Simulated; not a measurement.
## One crystal, many levels of theory: NaNbO3 (Lueshite)

What gap does each level of theory give for NaNbO3 (Lueshite), and in what time?

Main program and level: unnamed code; density functionals, hybrids and G0W0, plane waves, PAW.

### 1. The starting structure

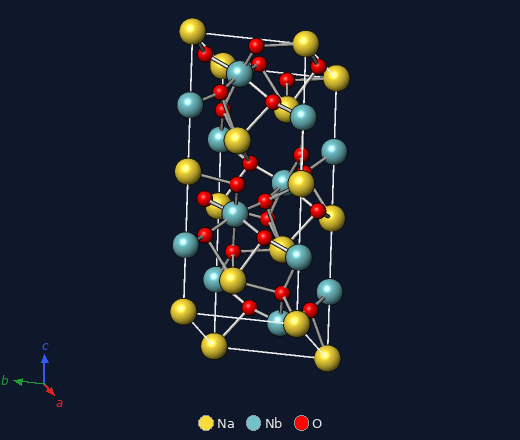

The cell as given, from a free direction (sodium yellow, niobium teal, oxygen red). This picture shows the conventional cell, with its axes. Bonds to atoms that aren't drawn are left out. Some periodic images of atoms are drawn too.

Geometry: measured cell, ions relaxed with LDA. The runs that relaxed it are not among those shown. The default PAW set here is soft_2. Its files were made with PBE.

### 2. LDA on the 6×6×6 mesh

Levels along a band path and on the mesh show where this functional puts the band edges.

This step: DFT, LDA, plane waves, PAW.

Input file input.yaml:

```yaml
crystal:
  lattice:
    - [2.7428292764, 1.5835732211, 4.576709489]
    - [-2.7428292764, 1.5835732211, 4.576709489]
    - [0.0, -3.1671464421, 4.576709489]
  atoms:
    - { symbol: Na, position: [0.0019519153, 0.0019519153, 0.0019519153] }
    - { symbol: Na, position: [0.5019519153, 0.5019519153, 0.5019519153] }
    - { symbol: Nb, position: [0.7394924672, 0.7394924672, 0.7394924672] }
    - { symbol: Nb, position: [0.2394924672, 0.2394924672, 0.2394924672] }
    - { symbol: O, position: [0.9705623908, 0.4124732411, 0.5405199856] }
    - { symbol: O, position: [0.4124732411, 0.5405199856, 0.9705623908] }
    - { symbol: O, position: [0.5405199856, 0.9705623908, 0.4124732411] }
    - { symbol: O, position: [0.9124732411, 0.4705623908, 0.0405199856] }
    - { symbol: O, position: [0.0405199856, 0.9124732411, 0.4705623908] }
    - { symbol: O, position: [0.4705623908, 0.0405199856, 0.9124732411] }
kpoints:
  mp_grid: { grid: [6, 6, 6] }
  band_path:
    path:
      - [[0.0, 0.0, 0.0], [0.5, 0.5, 0.5], [0.75351947, 0.24648053, 0.5]]
      - [[0.5, -0.24648053, 0.24648053], [0.5, 0.0, 0.0], [0.0, 0.0, 0.0], [0.37324027, -0.37324027, 0.0]]
      - [[0.62675973, 0.0, 0.37324027], [0.5, 0.0, 0.5], [0.0, 0.0, 0.0]]
    npoints: 10
hamiltonian:
  xc: lda
scf:
  occupations: { method: fermi_dirac, width: 0.02 }
  n_extra_bands: 7
output:
  eigenvalues: true
  write_density: true
  write_potential: true
  elf: true
  volumetric_format: npy
```

Command:

```console
$ dft run input.yaml --threads 3 --pin off --max-ram 92160MiB --backend cuda --events-out ev --progress --plain --runs-dir out --devices 1 --max-vram 13GiB  # rebuilt from the run's record
```

Numbers of over 12 decimals in the logs are rounded to 6 here.

What it wrote:

```text
scf.n_extra_bands = 7 over 40 filled bands (N_el = 80.0): the run solves 47 bands
GPUs: using 1 of 1 available (devices: 1).
Engine: dft, x86_64-unknown-linux-gnu
Pseudopotentials: kind: paw
Pseudopotential: Na, paw, valence charge 9, recommended cutoff 420 eV (normal), Na.paw
Pseudopotential: Nb, paw, valence charge 13, recommended cutoff 420 eV (normal), Nb.paw
Pseudopotential: O, paw, valence charge 6, recommended cutoff 420 eV (normal), O.paw
Functional definition: SPW92
  exchange = slater_x
  correlation = pw_c
device memory: the entry about to start is reckoned to put 2.6 GiB on a device that reports 51.5 GiB free (of which the cap on the GPU budget leaves the run 13.0 GiB)
GPU FFT provider: cuFFT
GPU libraries: cuBLAS 13.8.2, cuFFT 12.4.0, cuSOLVER 12.3.4
Crystal: 10 atoms, lattice volume = 119.273 Å³
Basis set: ecut = 420 eV, 2331 PW (Γ)
Bands: 47, of which v1, the nominal top of the filled ones, is band 40 counted from 1 (39 counted from 0)
Symmetry: 6 space group operations
Space group: R3c (ITA 161), of the structure as read, at distance tolerance 4.9e-5 Å
k-points: 32 of 216 (time reversal used)
Non-local potential: Na, projectors of the file, l = 0: 3, l = 1: 2, l = 2: 1
Non-local potential: Nb, projectors of the file, l = 0: 3, l = 1: 2, l = 2: 2, l = 3: 1
Non-local potential: O, projectors of the file, l = 0: 2, l = 1: 2, l = 2: 1
PAW form: soft (Blöchl's): semilocal exchange-correlation on the pseudo side does not see the compensation charge
PAW frozen core: Na, regenerated for the run's functional, and the local potential with it (the file was generated under x = pbe(κ = 0.804, μ = 0.219515), c = pbe(β = 0.066725))
PAW frozen core: Nb, regenerated for the run's functional, and the local potential with it (the file was generated under x = pbe(κ = 0.804, μ = 0.219515), c = pbe(β = 0.066725))
PAW frozen core: O, regenerated for the run's functional, and the local potential with it (the file was generated under x = pbe(κ = 0.804, μ = 0.219515), c = pbe(β = 0.066725))
PAW one-centre angular grid: Na, 110 points (default); XC on 64 Gauss nodes
PAW one-centre angular grid: Nb, 590 points (default); XC on 64 Gauss nodes
PAW one-centre angular grid: O, 110 points (default); XC on 64 Gauss nodes
Initial density: superposition of atomic densities (neutral atoms: chi_scale 0, normalization atom), corrected by the library's trained network
Initial wavefunctions: pseudopotential atomic-orbital guess
GPU buffer pool allocated for 64000 grid points (all kernels)
GPU transforms: local potential and band sums: pruned to the plane-wave sphere, on 40×40×40
Functional: x = slater, c = lda
SCF iter   1: F=—  HF=-15160.663940 eV  |F-HF|=—  |Δ(HF+E_count)|=         —  Δρ=1.90e-2  dr2=3.91e-1  ethr=1.77e-3  ⟨swp⟩=6.2  Hψ=5653  notcnv=0
preconditioner: auto → Resta (q_TF=auto, 2.553 Å⁻¹)  ε∞=4.9  [insulator: Δε(μ)=2.504 eV  Ē_g=13.316 eV  σ=0.020 eV  W_gap=1.00  n_scr=26 (ndim 8)  ℏωp=26.3 eV  f_vac=0.048  D(μ)=0.00/eV (n_scr^D=0)  ε∞_Penn≈4.9]
SCF iter   2: F=—  HF=-15160.581640 eV  |F-HF|=—  |Δ(HF+E_count)|=   8.23e-2  Δρ=7.13e-3  dr2=4.62e-2  ethr=4.89e-4  ⟨swp⟩=2.2  Hψ=2555  notcnv=0  defer=32
SCF iter   3: F=—  HF=-15160.571945 eV  |F-HF|=—  |Δ(HF+E_count)|=   9.69e-3  Δρ=2.60e-3  dr2=6.64e-3  ethr=5.78e-5  ⟨swp⟩=2.0  Hψ=2294  notcnv=0  defer=32
SCF iter   4: F=—  HF=-15160.570047 eV  |F-HF|=—  |Δ(HF+E_count)|=   1.90e-3  Δρ=5.52e-4  dr2=3.78e-4  ethr=8.30e-6  ⟨swp⟩=2.0  Hψ=2178  notcnv=0  defer=32
SCF iter   5: F=—  HF=-15160.569723 eV  |F-HF|=—  |Δ(HF+E_count)|=   3.24e-4  Δρ=1.43e-4  dr2=3.51e-5  ethr=4.73e-7  ⟨swp⟩=2.4  Hψ=2715  notcnv=0  defer=32
SCF iter   6: F=—  HF=-15160.569747 eV  |F-HF|=—  |Δ(HF+E_count)|=   2.39e-5  Δρ=3.79e-5  dr2=2.26e-6  ethr=4.39e-8  ⟨swp⟩=2.6  Hψ=2501  notcnv=0  defer=32
SCF iter   7: F=-15160.569747 eV  HF=-15160.569747 eV  |F-HF|=1.22e-8  |Δ(HF+E_count)|=   4.69e-7  Δρ=6.22e-6  dr2=5.50e-8  ethr=1.25e-10  ⟨swp⟩=6.2  Hψ=5036  notcnv=0
SCF 1 converged in 7 iterations: F = -15160.569747 eV  dr2 = 5.50e-8
[...]
device memory: the entry about to start is reckoned to put 2.6 GiB on a device that reports 46.5 GiB free (of which the cap on the GPU budget leaves the run 13.0 GiB)
NSCF: frozen V_eff on 73 k-points
SCF converged after 7 iterations
Free energy (F): -15160.569747 eV
Harris-Foulkes:  -15160.569747 eV  (|F-HF|=1.22e-8)
Internal energy: -15160.569747 eV  (E = F + TS)
E sigma→0 (E₀):  -15160.569747 eV
Fermi energy:    8.375747 eV
--- Per-component energies (eV) ---
  E_band       = -740.097905
  E_kinetic    = 2077.014580
  E_local      = -6151.734476  (includes V_loc(G=0)·N_el)
  E_nonlocal   = 769.912108
  E_hartree    = 2084.363839
  E_xc         = -861.199896
  E_vxc        = -1085.185659  (∫ρ·V_xc dr)
  E_paw        = -7298.694233  (= ΣΔE_a)
  E_vpaw       = -518.837881  (= ΣTr[D̂ρ^β])
  E_aug_tail   = 0.014830  (compensation charges beyond the density's cutoff)
  E_ewald      = -5781.961197
  E_core_change = 1.714698  (= ΣΔE_core)
  E_smearing   = -0.000000  (= −TS)
  E_closure    = 0.000000  (closes the sum)
  Σ components = -15160.569747   (vs F -15160.569747, Δ=0.00e0)
--- Band table (eV; the first three rows and the last of 32) ---
  k-point 0: bands = [... 36 lower, 6.1983, 6.8895, 6.9955, 6.9955, 9.7190, 9.7190, 10.0765, 12.3635, ... 3 higher]
  k-point 1: bands = [... 36 lower, 6.3200, 6.8113, 6.9302, 6.9447, 9.8814, 9.9357, 10.1864, 12.1920, ... 3 higher]
  k-point 2: bands = [... 36 lower, 6.2996, 6.6808, 6.7375, 6.7887, 10.2427, 10.5369, 10.7090, 11.6663, ... 3 higher]
  k-point 31: bands = [... 36 lower, 6.3500, 6.3500, 6.5217, 6.5217, 11.1452, 11.1452, 11.4270, 11.4270, ... 3 higher]
```

Elapsed: 8.6 s, on 1 × NVIDIA H100 80GB HBM3 (shared by 6 runs) with 3 threads of AMD EPYC 7R13 (Zen 3), shared host; peak memory 0.96 GiB.

The column dr2 measures how far the density is from self-consistency, as an energy; F and HF (Harris–Foulkes) agree once it is small.

Numbers from this step:

```
filled bands         : 40
gap                  : 2.723 eV
valence top at       : F
conduction bottom at : Γ
least direct gap     : 2.724 eV
```

Over mesh and path the gap is 2.723 eV, from k = (0.500, 0.000, 0.500) to k = Γ, and equal within 1 meV to the least direct gap at k = Γ.

### 3. LDA+SOC on the 6×6×6 mesh

This run has two-component orbitals with spin-orbit coupling.

This step: DFT, LDA with spin-orbit coupling, plane waves, PAW.

input.yaml, the sections that differ from step 2:

```yaml
kpoints:
  mp_grid: { grid: [6, 6, 6] }
  band_path:
    path:
      - [0.0, 0.0, 0.0]
      - [0.5, 0.5, 0.5]
      - [0.75351947, 0.24648053, 0.5]
      - [0.5, -0.24648053, 0.24648053]
      - [0.5, 0.0, 0.0]
      - [0.37324027, -0.37324027, 0.0]
      - [0.62675973, 0.0, 0.37324027]
      - [0.5, 0.0, 0.5]
    npoints: 1
scf:
  occupations: { method: fixed }
  n_extra_bands: 14
magnetization:
  noncollinear: true
  spin_orbit: true
output:
  eigenvalues: true
# crystal, hamiltonian: as in step 2
```

What it wrote:

```text
[...]
GPUs: using 1 of 1 available (devices: 1).
[...]
non-collinear run that drives no moment, with spin-orbit: no starting moment large enough to seed its density (crystal.atoms[].spin), no starting occupations that ask for one, no magnetisation constraint and no magnetic field, so the semilocal B_xc is pinned to zero
[...]
GPU FFT provider: cuFFT
GPU libraries: cuBLAS 13.8.2, cuFFT 12.4.0, cuSOLVER 12.3.4
Crystal: 10 atoms, lattice volume = 119.273 Å³
Basis set: ecut = 420 eV, 2331 PW (Γ)
Bands: 94, of which v1, the nominal top of the filled ones, is band 80 counted from 1 (79 counted from 0)
Symmetry: 6 space group operations + 6 with time reversal
[...]
k-points: 32 of 216 (time reversal used)
Projection manifold: j_resolved (fully-relativistic pseudo-atomic orbitals)
[...]
GPU buffer pool allocated for 64000 grid points (all kernels)
[...]
site 5: m = (+0.0000, +0.0000, +0.0000) μB, |m| = 0.0000 μB  (R = 0.78 Å)
  site 6: m = (+0.0000, +0.0000, +0.0000) μB, |m| = 0.0000 μB  (R = 0.78 Å)
  site 7: m = (+0.0000, +0.0000, +0.0000) μB, |m| = 0.0000 μB  (R = 0.78 Å)
  site 8: m = (+0.0000, +0.0000, +0.0000) μB, |m| = 0.0000 μB  (R = 0.78 Å)
  site 9: m = (+0.0000, +0.0000, +0.0000) μB, |m| = 0.0000 μB  (R = 0.78 Å)
Free energy (F): -15162.551022 eV
[...]
Internal energy: -15162.551022 eV  (E = F + TS)
E sigma→0 (E₀):  -15162.551022 eV
Fermi energy:    7.002652 eV
[...]
--- Band table (eV; the first three rows and the last of 32) ---
  k-point 0: bands = [... 76 lower, 6.9905, 6.9905, 7.0027, 7.0027, 9.6974, 9.6974, 9.7346, 9.7346, ... 10 higher]
  k-point 1: bands = [... 76 lower, 6.9257, 6.9306, 6.9436, 6.9526, 9.8353, 9.8898, 9.9457, 9.9545, ... 10 higher]
  k-point 2: bands = [... 76 lower, 6.7376, 6.7387, 6.7830, 6.7967, 10.1897, 10.2921, 10.5210, 10.5463, ... 10 higher]
  k-point 31: bands = [... 76 lower, 6.5223, 6.5223, 6.5223, 6.5223, 11.1371, 11.1371, 11.1371, 11.1371, ... 10 higher]
[key lines of the parts left out:]
SCF converged after 8 iterations
Magnetization: |M| = 0.0000 μB,  M = (+0.0000, +0.0000, +0.0000) μB
```

Wall time 12 s (1 × NVIDIA H100 80GB HBM3 (shared by 6 runs) with 3 threads); peak memory 1 GiB; 23 s of CPU time.

Numbers from this step:

```yaml
gap: 2.695 eV
valence_top_at: Γ
conduction_bottom_at: Γ
least_direct_gap: 2.695 eV
```

Over mesh and listed points the gap is 2.695 eV, direct, at k = Γ. LDA+SOC against LDA: 2.695 − 2.723 = −0.028 eV. Mesh, set of files and cutoff are the same, but the valence top lies at another k point, so this need not be the shift of one pair of states. The spin-orbit run sees mesh and listed points alone, so its gap is an upper bound: the coupling can move an edge off these points, the more so as this crystal has no centre of inversion, and the change over the zone, its sign included where it is small, is not known.

### 4. HSE06 on the 4×4×4 mesh

HSE06 mixes in a quarter of exact exchange at short range.

This step: DFT, HSE06, plane waves, PAW.

input.yaml: that of step 3 with these lines changed.

```diff
@@ -17,3 +17,3 @@
 kpoints:
-  mp_grid: { grid: [6, 6, 6] }
+  mp_grid: { grid: [4, 4, 4] }
   band_path:
@@ -30,9 +30,6 @@
 hamiltonian:
-  xc: lda
+  xc: hse06
 scf:
   occupations: { method: fixed }
-  n_extra_bands: 14
-magnetization:
-  noncollinear: true
-  spin_orbit: true
+  n_extra_bands: 7
 output:
```

What it wrote:

```text
[...]
GPUs: using 1 of 1 available (devices: 1).
[...]
davidson cushion auto → on  (no smearing: the cushion is to keep the highest requested band from converging to the state above it; pin scf.eigensolver.cushion to override)
[...]
GPU FFT provider: cuFFT
GPU libraries: cuBLAS 13.8.2, cuFFT 12.4.0, cuSOLVER 12.3.4
Crystal: 10 atoms, lattice volume = 119.273 Å³
Basis set: ecut = 420 eV, 2331 PW (Γ)
[...]
Fermi energy:    6.284262 eV
[...]
--- Band table (eV; the first three rows and the last of 13) ---
  k-point 0: bands = [... 36 lower, 5.4113, 6.1655, 6.2843, 6.2843, 10.4346, 10.4346, 10.8047, 13.2388, ... 3 higher]
  k-point 1: bands = [... 36 lower, 5.4874, 6.0235, 6.1290, 6.1562, 10.7616, 10.9446, 11.1723, 12.8784, ... 3 higher]
  k-point 2: bands = [... 36 lower, 5.7082, 5.7082, 5.8308, 5.8308, 11.6450, 11.6450, 12.1940, 12.1940, ... 3 higher]
  k-point 12: bands = [... 36 lower, 5.5884, 5.5884, 5.7643, 5.7643, 12.0024, 12.0024, 12.2741, 12.2741, ... 3 higher]
[key lines of the parts left out:]
Free energy (F): -15495.495956 eV
```

Elapsed: 24 s, on 1 × NVIDIA H100 80GB HBM3 (shared by 6 runs) with 3 threads; peak memory 1.4 GiB.

Numbers from this step:

```yaml
gap: 4.150 eV
valence_top_at: Γ
conduction_bottom_at: Γ
least_direct_gap: 4.150 eV
exact_exchange_fraction: 0.25
```

Over mesh and listed points the gap is 4.150 eV, direct, at k = Γ. HSE06 against LDA: 4.150 − 2.723 = +1.427 eV. The runs also differ in mesh (6×6×6 and 4×4×4), and the valence top lies at another k point, so how much of this comes from the functional alone is not known.

### 5. PBE0 on the 4×4×4 mesh

PBE0 mixes in a quarter of exact exchange at all distances.

This step: DFT, PBE0, plane waves, PAW.

input.yaml: that of step 4 with these lines changed.

```diff
@@ -30,3 +30,3 @@
 hamiltonian:
-  xc: hse06
+  xc: pbe0
 scf:
@@ -36 +36,5 @@
   eigenvalues: true
+  write_density: true
+  write_potential: true
+  elf: true
+  volumetric_format: npy
```

What it wrote:

```text
[...]
GPUs: using 1 of 1 available (devices: 1).
[...]
GPU FFT provider: cuFFT
GPU libraries: cuBLAS 13.8.2, cuFFT 12.4.0, cuSOLVER 12.3.4
Crystal: 10 atoms, lattice volume = 119.273 Å³
Basis set: ecut = 420 eV, 2331 PW (Γ)
Bands: 47, of which v1, the nominal top of the filled ones, is band 40 counted from 1 (39 counted from 0)
Symmetry: 6 space group operations
[...]
k-points: 13 of 64 (time reversal used)
[...]
Fermi energy:    5.886401 eV
[...]
--- Band table (eV; the first three rows and the last of 13) ---
  k-point 0: bands = [... 36 lower, 5.0255, 5.7662, 5.8864, 5.8864, 10.7927, 10.7927, 11.1681, 13.6209, ... 3 higher]
  k-point 1: bands = [... 36 lower, 5.1019, 5.6259, 5.7323, 5.7590, 11.1232, 11.3103, 11.5407, 13.2655, ... 3 higher]
  k-point 2: bands = [... 36 lower, 5.3139, 5.3139, 5.4367, 5.4367, 12.0183, 12.0183, 12.5741, 12.5741, ... 3 higher]
  k-point 12: bands = [... 36 lower, 5.1924, 5.1924, 5.3684, 5.3684, 12.3787, 12.3787, 12.6570, 12.6570, ... 3 higher]
[key lines of the parts left out:]
Free energy (F): -15495.647365 eV
```

Elapsed: 34 s, on 1 × NVIDIA H100 80GB HBM3 (shared by 6 runs) with 3 threads; peak memory 1.4 GiB; 53 s of CPU time.

Numbers from this step:

* gap: 4.906 eV
* valence top at: Γ
* conduction bottom at: Γ
* least direct gap: 4.906 eV
* exact-exchange fraction: 0.25

Over mesh and listed points the gap is 4.906 eV, direct, at k = Γ. PBE0 against HSE06: 4.906 − 4.150 = +0.756 eV, with the same mesh, files and cutoff, and both edges at the same k points.

### 6. G0W0@LDA, 4×4×4 mesh, 654 empty bands, screening to 180 eV

G0W0 replaces the xc potential by a self-energy built once from the orbitals of the start. Levels are corrected in the window of bands that the input names, at points of the mesh.

This step: G0W0 on LDA, plane waves, PAW.

input.yaml: that of step 5 with these lines changed.

```diff
@@ -18,23 +18,11 @@
   mp_grid: { grid: [4, 4, 4] }
-  band_path:
-    path:
-      - [0.0, 0.0, 0.0]
-      - [0.5, 0.5, 0.5]
-      - [0.75351947, 0.24648053, 0.5]
-      - [0.5, -0.24648053, 0.24648053]
-      - [0.5, 0.0, 0.0]
-      - [0.37324027, -0.37324027, 0.0]
-      - [0.62675973, 0.0, 0.37324027]
-      - [0.5, 0.0, 0.5]
-    npoints: 1
 hamiltonian:
-  xc: pbe0
+  xc: lda
 scf:
   occupations: { method: fixed }
-  n_extra_bands: 7
-output:
-  eigenvalues: true
-  write_density: true
-  write_potential: true
-  elf: true
-  volumetric_format: npy
+gw:
+  n_empty_bands: 654
+  ecut_chi: 180.0
+  qp_bands: [v3, c3]
+  qp_kpoints: band_edges
+  screening: { model: contour_deformation }
```

What it wrote:

```text
GPUs: using 1 of 1 available (devices: 1).
[...]
GPU FFT provider: cuFFT
GPU libraries: cuBLAS 13.8.2, cuFFT 12.4.0, cuSOLVER 12.3.4
Crystal: 10 atoms, lattice volume = 119.273 Å³
Basis set: ecut = 420 eV, 2331 PW (Γ)
Bands: 50, of which v1, the nominal top of the filled ones, is band 40 counted from 1 (39 counted from 0)
Symmetry: 6 space group operations
[...]
k-points: 13 of 64 (time reversal used)
[...]
1    39      6.8516   -25.6032     4.3947   -20.7051  0.7190     6.3434     6.3483  root
[...]
12    40      6.5219   -25.4658     4.4869   -20.4484  0.7164     5.9856     5.9914  root
    12    41     11.1451   -13.3957    -5.4410   -19.9445  0.7550    12.2765    12.2529  root
    12    42     11.1451   -13.3957    -5.4410   -19.9445  0.7550    12.2765    12.2529  root
    12    43     11.4269   -14.3813    -5.4139   -20.9322  0.7455    12.5910    12.5640  root
[key lines of the parts left out:]
SCF converged after 7 iterations
Free energy (F): -15160.569184 eV
Fermi energy:    6.995906 eV
```

Wall time 63 s (1 × NVIDIA H100 80GB HBM3 (shared by 6 runs) with 3 threads); peak memory 2.5 GiB.

Numbers from this step:

* bands summed: 694
* RPA ε∞ on this mesh (eigenvalues): 5.029, 5.304, 5.304
* plane waves in the screening matrix: 647
* G0W0 gap over the corrected points: 4.293 eV
* k of the valence top: 0, 0, 0
* k of the conduction bottom: 0, 0, 0
* starting gap on the mesh: 2.723 eV
* Z at the valence top: 0.7200
* Z at the conduction bottom: 0.7735
* least direct G0W0 gap over the corrected points: 4.293 eV

Over all 13 irreducible mesh points the G0W0 gap is 4.293 eV, direct, at k = Γ. The LDA gap of this run on the mesh is 2.723 eV. The two states that bound the G0W0 gap lie that far apart at the start, so the correction of the gap is 4.293 − 2.723 = +1.570 eV.

(Part 1 of 2 ends here.)

[Paths, hosts, dates, memory and timing lines, banners, echoed tables and standing remarks are left out of the program output.]

[Logs are printed without paths, hosts, clocks, repeated set-up lines and the standing remarks that a program may print on its own settings, such as how far it seeks lower states.]

[Runs of the session that timed out or met a known fault of the program may be left out.]

[Cells called generated may have been cut or substituted from an entry of the Crystallography Open Database or the Materials Project.]

[Hosts, paths, dates, database ids (printed as entryN), source tags and the programs' standing remarks are cut or masked in the printed files.]

[Where an RPA ε∞ is given, it is that of the G0W0 mesh and is not shown converged in it. Names of k-points follow the symmetry that the program found, which can be lower than the space group named. Band edges on a path are those of the sampled points; other points can move an edge, and change direct to indirect where valleys lie close.]

[Hybrid gaps are those of their k-mesh and are not shown converged in it.]
